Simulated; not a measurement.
# Angle-resolved view of the (001) face of hcp Lu (6-atom slab), part 2 of 3

How far below the vacuum do the levels of the (001) face of hcp Lu (6-atom slab) lie, and where along the normal do they sit?

DFT, PBE, plane-wave PAW, default files, scalar-relativistic (the session's first sound run).

So far, work function, upper face (eV): step 3 (relaxing the atoms) 3.38.

## (4) Bands by layer

The main run: bands along the zone's path, each state's share in the top and middle regions, the DOS and the planar potential.

File input.yaml:

```yaml
crystal:
  lattice:
    - [3.5031, 0.0, 0.0]
    - [-1.75155, 3.033773592, 0.0]
    - [0.0, 0.0, 26.87725]
  atoms:
    - { symbol: Lu, position: [0.3333333333, 0.6666666667, 0.7538968381] }
    - { symbol: Lu, position: [0.6666666667, 0.3333333333, 0.6537708731] }
    - { symbol: Lu, position: [0.3333333333, 0.6666666667, 0.551631956] }
    - { symbol: Lu, position: [0.6666666667, 0.3333333333, 0.448368044] }
    - { symbol: Lu, position: [0.3333333333, 0.6666666667, 0.3462291269] }
    - { symbol: Lu, position: [0.6666666667, 0.3333333333, 0.2461031619] }
kpoints:
  mp_grid: { grid: [12, 12, 1] }
scf:
  occupations: { method: fermi_dirac, width: 0.05 }
  n_extra_bands: 11
hamiltonian:
  xc: pbe
  pseudopotentials: { kind: paw }
output:
  forces: true
  write_potential: true
  volumetric_format: []
  dos:
    projected: true
    de: 0.05
    e_range: [-30, 12]
    method: { smearing: { sigma: 0.15, scheme: gaussian } }
  eigenstates:
    kpoints:
      - [0.33333333, 0.33333333, 0.0]
      - [0.31666667, 0.31666667, 0.0]
      - [0.3, 0.3, 0.0]
      - [0.28333333, 0.28333333, 0.0]
      - [0.26666667, 0.26666667, 0.0]
      - [0.25, 0.25, 0.0]
      # [... 40 more points ...]
      - [0.36666667, 0.26666667, 0.0]
      - [0.35, 0.3, 0.0]
    e_range: [-8.0, 4.0]
    unfold:
      supercell_matrix: [[1, 0, 0], [0, 1, 0], [0, 0, 1]]
      layers:
        axis: 3
        edges: [0.097278, 0.296166, 0.449937, 0.550063, 0.703834, 0.902722]
```

Command:

```bash
$ dft run input.yaml --threads 4 --pin off --max-ram 14336MiB --backend cpu --events-out ev --progress --plain --runs-dir out
```

Numbers of over 12 decimals in the logs are rounded to 6 here.

The log of the run:

```text
[...]
Crystal: 6 atoms, lattice volume = 285.641 Å³
Basis set: ecut = 420 eV, 5567 PW (Γ), exchange–correlation on 48×48×360 points (8 copies of the dense FFT grid, shifted against one another)
Bands: 86, of which v1, the nominal top of the filled ones, is band 75 counted from 1 (74 counted from 0)
Symmetry: 12 space group operations
[...]
k-points: 19 of 144
[...]
SCF iter   1: F=—  HF=-88393.141459 eV  |F-HF|=—  |Δ(HF+E_count)|=         —  Δρ=5.88e-3  dr2=3.71e0  ethr=1.77e-3  ⟨swp⟩=7.2  Hψ=6282  notcnv=0
[...]
SCF iter  11: F=-88393.068920 eV  HF=-88393.068920 eV  |F-HF|=3.13e-8  |Δ(HF+E_count)|=  5.38e-10  Δρ=2.62e-6  dr2=3.64e-8  ethr=6.67e-11  ⟨swp⟩=11.5  Hψ=16133  notcnv=0
SCF 1 converged in 11 iterations: F = -88393.068920 eV  dr2 = 3.64e-8
[...]
SCF converged after 11 iterations
Free energy (F): -88393.068920 eV
[...]
Internal energy: -88392.957045 eV  (E = F + TS)
E sigma→0 (E₀):  -88393.012982 eV
Entropy (-TS):   -0.111875 eV (-18.646 meV/atom)
Fermi energy:    7.226819 eV
[...]
--- Forces (eV/Å), atoms counted from 1 ---
  atom   1  Lu     0.00000000     0.00000000     0.00157302
  atom   2  Lu     0.00000000    -0.00000000    -0.00093989
  atom   3  Lu     0.00000000     0.00000000    -0.07408913
  atom   4  Lu    -0.00000000    -0.00000000     0.07408913
  atom   5  Lu     0.00000000     0.00000000     0.00093989
  atom   6  Lu    -0.00000000    -0.00000000    -0.00157302
  max |Σ_I F_I| component: 1.39e-17 eV/Å
--- Band table (eV; the first three rows and the last of 19) ---
  k-point 0: bands = [... 71 lower, 4.6437, 7.3075, 7.3094, 7.8495, 8.1164, 8.6009, 9.1766, 9.1766, ... 7 higher]
  k-point 1: bands = [... 71 lower, 4.8106, 7.3286, 7.3320, 7.7309, 8.0159, 8.5427, 8.9390, 8.9550, ... 7 higher]
  k-point 2: bands = [... 71 lower, 5.2691, 7.3092, 7.3473, 7.4413, 7.8004, 8.3393, 8.3721, 8.4208, ... 7 higher]
  k-point 18: bands = [... 71 lower, 6.5726, 6.6722, 6.7178, 6.7606, 6.9616, 6.9616, 7.5789, 7.5789, ... 7 higher]
```

It took 29 s on 4 threads of Arm Neoverse V1, shared host; peak memory 1.2 GiB.

This step gave:

```
share of occupied states in no projected shell : 0.003 of the occupied states in the window
DOS at the Fermi level                         : 13.27 states/eV/cell
work function, upper face                      : 3.379 eV
work function, lower face                      : 3.379 eV
```

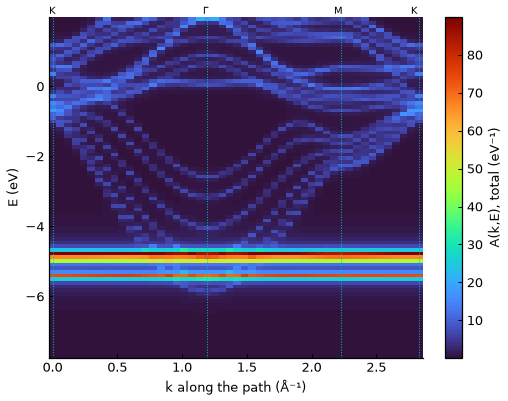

A(k,E), total over k along the path and E. Zero: Fermi level.

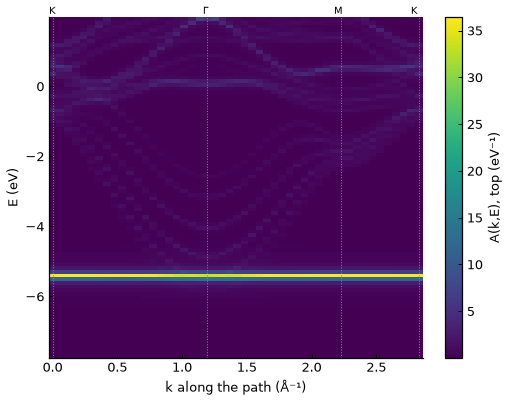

A(k,E), top over k along the path and E. Zero: Fermi level.

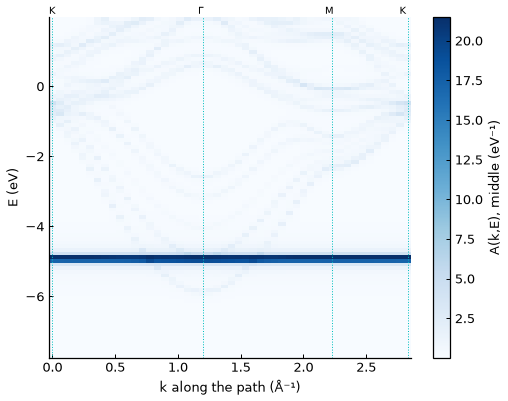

A(k,E), middle over k along the path and E. Zero: Fermi level.

Peaks of A(k,E) at the labelled points: for each region the eleven nearest the zero at most, each over 6 % of that point's highest, and the highest may be left out; weight and spread sum the levels within three half widths or 0.3 eV, so near peaks share levels. Peaks of the spectral function, the first 40 of 55 rows:

| point | weight on | E (eV) | A (1/eV) | weight near the peak | rms spread of levels (eV) |
| --- | --- | --- | --- | --- | --- |
| K | total | -4.76 | 88.75 | 28 | 0.082 |
| K | total | -0.94 | 14.17 | 6 | 0.118 |
| K | total | -0.74 | 18.33 | 9 | 0.164 |
| K | total | -0.68 | 18.19 | 9 | 0.164 |
| K | total | -0.52 | 16.04 | 9 | 0.176 |
| K | total | -0.26 | 13.97 | 5 | 0.123 |
| K | total | 0.36 | 13.39 | 4 | 0.125 |
| K | total | 0.6 | 14.08 | 6 | 0.191 |
| K | total | 0.82 | 13.91 | 4 | 0.109 |
| K | total | 1.16 | 13.14 | 2 | 0 |
| K | top | -5.42 | 40.62 | 6.993 | 0.017 |
| K | top | -0.66 | 3.461 | 1.018 | 0.134 |
| K | top | 0.36 | 3.748 | 1.497 | 0.121 |
| K | top | 0.6 | 6.305 | 1.911 | 0.167 |
| K | top | 0.82 | 3.052 | 1.359 | 0.1 |
| K | top | 1.16 | 2.717 | 0.41 | 0 |
| K | middle | -4.92 | 33.49 | 5.983 | 0.023 |
| K | middle | -0.94 | 2.436 | 0.991 | 0.101 |
| K | middle | -0.74 | 4.04 | 1.859 | 0.166 |
| K | middle | -0.52 | 4.983 | 1.69 | 0.149 |
| K | middle | 0.82 | 2.375 | 0.361 | 0.016 |
| K | middle | 1.16 | 2.496 | 0.384 | 0 |
| Γ | total | -4.92 | 78.8 | 29 | 0.085 |
| Γ | total | -4.78 | 83.9 | 29 | 0.085 |
| Γ | total | -4.04 | 7.033 | 1 | 0 |
| Γ | total | -3.16 | 6.659 | 1 | 0 |
| Γ | total | -2.58 | 6.532 | 1 | 0 |
| Γ | total | 0.08 | 12.87 | 2 | 0.001 |
| Γ | total | 0.62 | 6.793 | 2 | 0.133 |
| Γ | total | 0.88 | 6.616 | 2 | 0.133 |
| Γ | total | 1.38 | 6.74 | 1 | 0 |
| Γ | top | -5.42 | 37.16 | 7.205 | 0.029 |
| Γ | top | 0.08 | 5.776 | 0.905 | 0.001 |
| Γ | top | 1.96 | 8.836 | 1.884 | 0.067 |
| Γ | middle | -5.86 | 1.806 | 0.266 | 0 |
| Γ | middle | -4.92 | 29.37 | 6.215 | 0.038 |
| Γ | middle | 0.62 | 1.984 | 0.481 | 0.129 |
| M | total | -1.86 | 7.32 | 3 | 0.189 |
| M | total | -1.62 | 7.305 | 3 | 0.176 |
| M | total | -1.44 | 6.978 | 2 | 0.093 |

The DOS has structure finer than the step of the table below, so its rows give means over 2.5 eV, whole bins alone (the curve runs from -29.4 to 1.68 eV). Peaks (eV: height): total -26.73: 49.8, -5.42: 101, -4.83: 155; Lu 4f -5.42: 100, -4.83: 154; Lu 5d -0.03: 11.4, 1.38: 10.0; Lu 6s -4.42: 1.06, -3.62: 1.35, -3.02: 1.68, -2.42: 1.77; Lu 6p* 0.07: 1.15, 0.47: 1.17, 1.38: 1.03.

* holds the states left over by the projection beside any projected weight of its own. Table of DOS by E, zero at the Fermi level; means over each step; values in states/eV/cell:

```
E (eV)   total    Lu 4f   Lu 5d   Lu 6s  Lu 6p*   Lu 5p
 -27.5    14.4   4.3e-4   0.123  0.0415       0    14.2
 -25.0  0.0167        0  5.6e-5  1.1e-5       0  0.0166
 -22.5       0        0       0       0       0       0
 -20.0       0        0       0       0       0       0
 -17.5       0        0       0       0       0       0
 -15.0       0        0       0       0       0       0
 -12.5       0        0       0       0       0       0
 -10.0       0        0       0       0       0       0
  -7.5       0        0       0  3.4e-6       0       0
  -5.0    34.3     33.6   0.115   0.636  0.0177       0
  -2.5    3.09  0.00619    1.83    1.17  0.0882       0
   0.0    7.44   0.0119    6.47   0.418   0.531       0
```

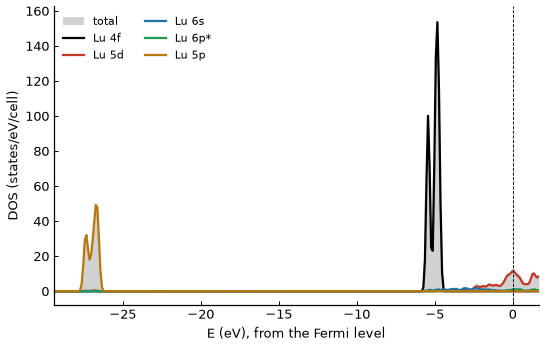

DOS, plotted against E.

Sums over each group's atoms; a table of it gives point samples, which can step over narrow peaks. DOS of the group against E, zero at the Fermi level; 7 of 16 lines; values in states/eV:

```
E (eV)  other layers: Lu 4f  layer 1: Lu 4f  layer 3: Lu 4f  layer 2: Lu 4f  other layers: Lu 5d  layer 1: Lu 5d  layer 3: Lu 5d
 -27.5               2.1e-4          1.0e-4               0          1.0e-4               0.0799          0.0443         0.00151
 -25.0                    0               0               0               0                    0               0               0
 -22.5                    0               0               0               0                    0               0               0
 -20.0                    0               0               0               0                    0               0               0
 -17.5                    0               0               0               0                    0               0               0
 -15.0                    0               0               0               0                    0               0               0
 -12.5                    0               0               0               0                    0               0               0
 -10.0                    0               0               0               0                    0               0               0
  -7.5                    0               0               0               0                    0               0               0
  -5.0                 46.5           0.839            36.6            9.12               0.0619          0.0102          0.0341
  -2.5              0.00302          7.0e-4         0.00115         0.00117                0.883           0.207           0.336
   0.0               0.0102         0.00238         0.00363         0.00415                 5.57            2.22            1.68
```

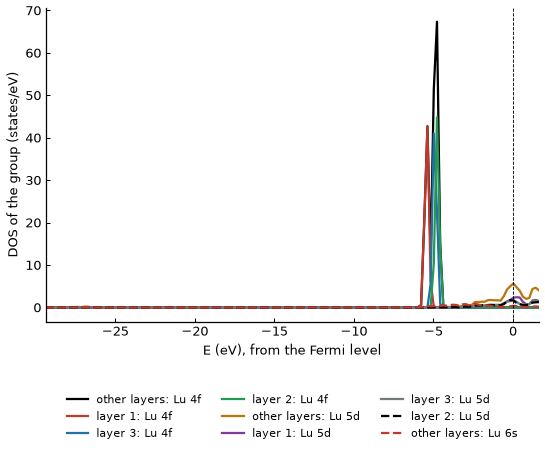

DOS of the group against E.

Simulated valence spectra by photon energy, shown to 13 eV, since a deeper line would dwarf them at some energies; the 100 % can be that line's tail at the edge; this run's widths, added to any smearing of the DOS itself: Gaussian 0.35 eV, Lorentzian 0.2 eV. Intensity against binding energy, zero at the Fermi level; values in % of the maximum within 13 eV:

| binding energy (eV) | 21.2 eV | 40.8 eV | 1486.7 eV | 5414.7 eV | 9251.7 eV |
| --- | --- | --- | --- | --- | --- |
| -1 | 2.28 | 1.00 | 0.121 | 0.252 | 0.418 |
| 0 | 67.1 | 27.3 | 0.945 | 4.46 | 8.38 |
| 1 | 49.5 | 19.3 | 0.831 | 3.62 | 7.02 |
| 2 | 37.0 | 14.6 | 0.881 | 3.48 | 7.48 |
| 3 | 14.3 | 6.16 | 1.11 | 2.69 | 5.92 |
| 4 | 6.14 | 5.48 | 4.56 | 5.43 | 7.58 |
| 5 | 33.3 | 69.0 | 89.1 | 88.8 | 88.8 |
| 6 | 3.31 | 10.6 | 7.26 | 7.04 | 7.18 |
| 7 | 0.568 | 1.25 | 0.976 | 0.984 | 1.05 |
| 8 | 0.285 | 0.534 | 0.404 | 0.425 | 0.483 |
| 9 | 0.181 | 0.317 | 0.223 | 0.248 | 0.306 |
| 10 | 0.128 | 0.224 | 0.142 | 0.170 | 0.232 |
| 11 | 0.0966 | 0.177 | 0.0989 | 0.130 | 0.197 |
| 12 | - | 0.152 | 0.0734 | 0.108 | 0.182 |

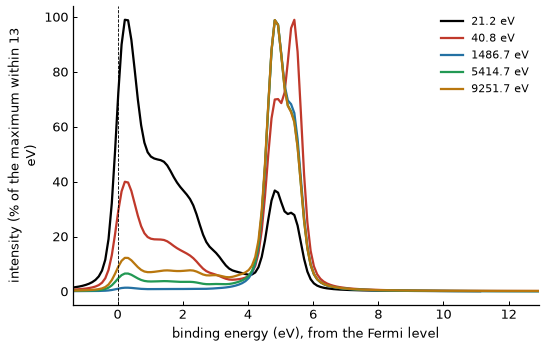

Intensity, plotted against binding energy.

Maxima picked by a test of local sharpness, so broad peaks and shoulders can be missing; peaks within 0.45 eV of a curve's cut are left out. Valence peaks, by row:

```csv
photon energy (eV),binding energy (eV),height (% of the maximum within 13 eV),main shell,its share (%)
21.2,5.35,28.74,Lu 4f,95.86
21.2,4.85,37.09,Lu 4f,93.28
21.2,0.25,100,Lu 5d,99.39
40.8,27.3,364.5,Lu 5p,99.67
40.8,26.8,250.7,Lu 5p,99.5
40.8,5.4,100,Lu 4f,99.47
40.8,4.85,70.67,Lu 4f,98.59
40.8,0.25,40.32,Lu 5d,99.2
1487,26.75,16.74,Lu 5p,99.65
1487,4.85,100,Lu 4f,99.93
5415,26.75,212.1,Lu 5p,99.85
5415,4.85,100,Lu 4f,99.27
5415,0.25,6.575,Lu 5d,91.71
9252,26.75,632,Lu 5p,99.89
9252,4.85,100,Lu 4f,97.64
9252,0.25,12.35,Lu 5d,87.85
```

The planar mean, electrostatic potential oscillates, so the rows of the table below give means over windows of 2.76 Å about each position, cut where the curve ends. Its maxima inside the range that stand out by 2 % of the span (Å: eV): 7.9: 0.317, 10.8: 0.380, 13.4: 0.527, 16.1: 0.380, 19.0: 0.317. Its minima: 6.6: -17.0, 9.3: -16.3, 12.1: -16.6, 14.8: -16.6, 17.6: -16.3, 20.3: -17.0.

From the Fermi level. Table of planar mean, electrostatic potential by z; means over each step:

```csv
z (Å),"planar mean, electrostatic potential (eV)"
1.38,3.38
4.14,2.54
6.90,-7.42
9.66,-6.93
12.42,-7.03
15.18,-7.04
17.94,-6.99
20.70,-7.08
23.46,3.18
26.22,3.38
```

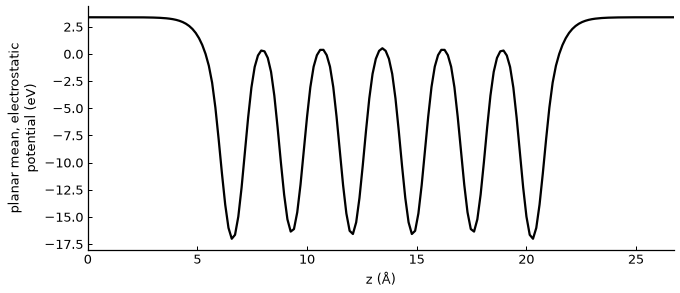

Planar mean, electrostatic potential, plotted against z.

Sums over each group's atoms; left-over states aren't shared out by site. Site centres, by row:

| group | element | shell | occupied states | centre of occupied part (eV) | centre up to the window's top (eV) |
| --- | --- | --- | --- | --- | --- |
| layer 1 | Lu | 6s | 0.9628 | -3.193 | -2.615 |
| layer 1 | Lu | 5p | 5.943 | -27.33 | -27.33 |
| layer 1 | Lu | 5d | 2.002 | -1.6 | -0.1899 |
| layer 1 | Lu | 4f | 13.99 | -5.417 | -5.416 |
| layer 2 | Lu | 6s | 0.7966 | -3.682 | -3.234 |
| layer 2 | Lu | 5p | 5.924 | -26.67 | -26.67 |
| layer 2 | Lu | 5d | 2.174 | -1.855 | -0.6199 |
| layer 2 | Lu | 4f | 13.99 | -4.763 | -4.761 |
| layer 3 | Lu | 6s | 0.8122 | -3.634 | -3.089 |
| layer 3 | Lu | 5p | 5.927 | -26.83 | -26.83 |
| layer 3 | Lu | 5d | 2.165 | -1.84 | -0.488 |
| layer 3 | Lu | 4f | 13.99 | -4.92 | -4.918 |
| other layers | Lu | 6s | 2.571 | -3.484 | -2.949 |
| other layers | Lu | 5p | 17.79 | -26.94 | -26.94 |
| other layers | Lu | 5d | 6.341 | -1.769 | -0.4161 |
| other layers | Lu | 4f | 41.97 | -5.033 | -5.032 |

Recipe: projected DOS times atomic cross section and asymmetry factor (linear light, 0° from the polarisation), occupied states only, Fermi edge at 300 K, a Lorentzian width of 0.2 eV growing by 0 eV per eV of binding energy, and a resolution of 0.35 eV. Each atom is damped by exp[−depth/(λ cos θ)], θ = 45° from the normal, λ from the universal curve. Curves are cut 10 eV under the photon energy, above any shell that the free atom's threshold puts out of reach, or at the lower edge of the window: 11.2 eV at 21.2 eV, 29.4 eV at 40.8 eV, 29.4 eV at 1486.7 eV, 29.4 eV at 5414.7 eV and 29.4 eV at 9251.7 eV. A star in tables and legends marks shells that hold the states left over by the projection (0.3 % of the filled ones), a stand-in for orbitals that the files don't project on. Matrix elements of the solid and inelastic losses aren't modelled, nor non-dipole terms, which matter above 3 keV.

Share of each shell in the spectrum's area (%), by photon energy:

```csv
shell,21.2 eV,40.8 eV,1486.7 eV,5414.7 eV,9251.7 eV
Lu 6s,0.0,0.1,0.2,1.0,1.6
Lu 5p,0.0,69.8,15.3,67.3,84.3
Lu 5d,81.5,12.0,1.7,3.1,2.3
Lu 4f,18.0,18.1,82.8,28.5,11.8
```

Regions along c: top from 18.9 to 24.3 Å, middle from 12.1 to 14.8 Å. The middle region lies between layers and holds no atom.

States with weight above 0.08 nearest the zero at K of the zone, within the window kept, -5.9 to 2.0 eV (levels that the program groups as degenerate share a row):

| E (eV) | weight, total | weight, top | weight, middle |
| --- | --- | --- | --- |
| -0.75 | 2.00 | 0.16 | 0.54 |
| -0.68 | 1.00 | 0.24 | 0.11 |
| -0.65 | 1.00 | 0.28 | 0.00 |
| -0.56 | 1.00 | 0.00 | 0.16 |
| -0.51 | 1.00 | 0.04 | 0.61 |
| -0.47 | 1.00 | 0.00 | 0.10 |
| -0.27 | 2.00 | 0.32 | 0.17 |
| 0.35 | 2.00 | 0.55 | 0.17 |
| 0.60 | 1.00 | 0.47 | 0.00 |
| 0.60 | 1.00 | 0.47 | 0.00 |

The largest force component on a free atom is 0.002 eV/Å, so the atoms are at rest for these settings too. At the Fermi level the DOS is 13.27 states/eV a cell, and on the broadened curves Lu 5d holds 86 % of the total there.

(Continued in part 3 of 3.)

[Logs are printed without paths, hosts, clocks, repeated set-up lines and the standing remarks that a program may print on its own settings, such as how far it seeks lower states.]

[Hosts, paths, dates, database ids (printed as entryN), source tags and the programs' standing remarks are cut or masked in the printed files.]

[Maps of the electrostatic potential energy from the program leave out the sawtooth potential of an applied field or a dipole correction, so their vacuum need not be flat; work functions include it.]
